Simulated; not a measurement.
## Run report: C2H4O, single-point calculation

- system: C2H4O
- method: RKS B3LYP-D4/def2-TZVPP

The geometry comes from this level: PBE0-D4/def2-TZVP.

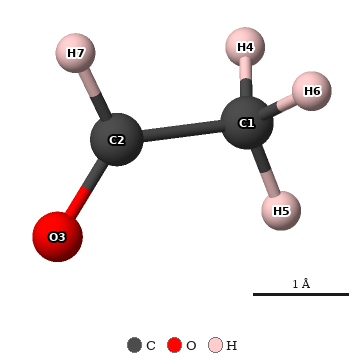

Fig. 1: The structure as given in the input (ball-and-stick view, seen at a tilt; atoms are numbered from 1 in the order of the input). Bond lengths as drawn: C–C 1.49 Å, C–H 1.09 to 1.11 Å and C–O 1.20 Å.

## Input file
```yaml
crystal:
  periodic: [false, false, false]
  atoms:
    - {symbol: C, position_ang: [-0.624293, 0.437848, -0.472838]}
    - {symbol: C, position_ang: [0.329452, -0.345534, 0.369425]}
    - {symbol: O, position_ang: [1.308347, -0.902743, -0.044024]}
    - {symbol: H, position_ang: [-1.628437, 0.012870, -0.376338]}
    - {symbol: H, position_ang: [-0.313554, 0.436454, -1.516577]}
    - {symbol: H, position_ang: [-0.683048, 1.464238, -0.096926]}
    - {symbol: H, position_ang: [0.075252, -0.389145, 1.451861]}
basis:
  gaussian: {orbitals: def2-TZVPP}
hamiltonian: {xc: {name: B3LYP}, dispersion: d4}
```

Run on 2 threads of Intel Xeon @ 2.50GHz, 31 GiB of memory available, shared host.

Launch command:
```bash
dft run in.yaml --threads 2 --pin off --events-out ev --progress --plain --max-ram 4352MiB
```

## What the program printed
```
Functional definition: B3LYP
  name "B3LYP"
  cite "Stephens, Devlin, Chabalowski & Frisch, J. Phys. Chem. 98, 11623 (1994) doi:10.1021/j100096a001"
  cite "Becke, Phys. Rev. A 38, 3098 (1988) doi:10.1103/PhysRevA.38.3098"
  cite "Lee, Yang & Parr, Phys. Rev. B 37, 785 (1988) doi:10.1103/PhysRevB.37.785"
  cite "Vosko, Wilk & Nusair, Can. J. Phys. 58, 1200 (1980) doi:10.1139/p80-159"
  parameter a0 = 0.2
  parameter ax = 0.72
  parameter ac = 0.81
  exchange = (1 - a0 - ax)*slater_x + ax*b88_x + a0*exact_x
  correlation = (1 - ac)*vwn_rpa_c + ac*lyp_c
747 factors; their error is unknown
mean field evaluation 1: about -4181.1918 eV, gradient 5.8e1 eV
mean field evaluation 2: about -4174.0400 eV, gradient 8.3e1 eV
mean field evaluation 4: about -4187.8088 eV, gradient 3.8e0 eV
mean field evaluation 8: about -4187.8383 eV, gradient 2.3e-2 eV
mean field evaluation 16: about -4187.8331 eV, gradient 4.6e-5 eV
mean field -4187.83308191 eV, -153.9000271450 hartree, gradient 4.6e-5 eV, S^2 0.000000; 0 other end points of the search recorded, 0 dependent functions left out
reference -4187.83330138 eV, -153.9000352103 hartree; 12, 12 occupied and 137, 137 virtual orbitals, 747 factors
Total energy: -4187.95317597 eV, -153.9044405203 hartree
```

## Key numbers

| quantity | value |
| --- | --- |
| outcome | converged |
| total energy | −4187.9532 eV |
| mean-field energy | −4187.8333 eV |
| dispersion energy | −0.1199 eV |
| SCF solution under orbital rotations | stable |
| wall time | 1.4 s (CPU time 2.6 s) |
| peak memory | 0.22 GiB |
